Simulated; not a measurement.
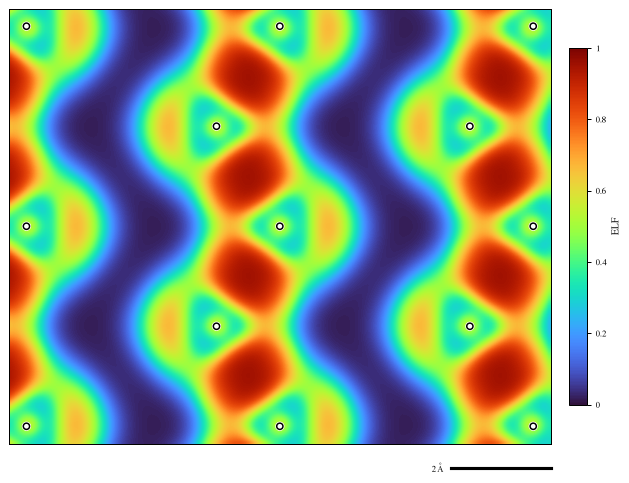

The picture shows: Si. Electron localisation function on the (011) plane of the conventional cell. Circles mark the nuclei in the plane (Si).

Space group Fddd; changed on purpose from its base cell (strain +e along x and -e along y -0.0825, strain +e along z and -e/2 along x and y -0.0700); PAW files of the earlier set (soft_1).

All numbers below come from DFT PBE, scalar-relativistic, plane waves, PAW.

Core electrons are frozen (PAW), and the valence fields are smoothed inside the atomic spheres.

```
Si
1.0
     0.00000    0.00000    5.08665
    -5.20972    0.00000    0.00000
     0.00000   -6.11219    0.00000
Si
8
Direct
  0.00000 0.00000 0.50000
  0.00000 0.50000 0.00000
  0.50000 0.50000 0.50000
  0.50000 0.00000 0.00000
  0.25000 0.25000 0.75000
  0.25000 0.75000 0.25000
  0.75000 0.75000 0.75000
  0.75000 0.25000 0.25000
```

> Read the bonding off the picture.

The plane passes through Si nuclei. Si–Si (2.38 Å): the ELF peaks at about 0.95 between the atoms.

Run time: the PBE single point behind this (2 atoms in its input) needed 1 s of wall time on one thread of AMD EPYC 9R45 (Zen 5), with a peak memory of 0.36 GiB. The host was shared, and the program was a development build.
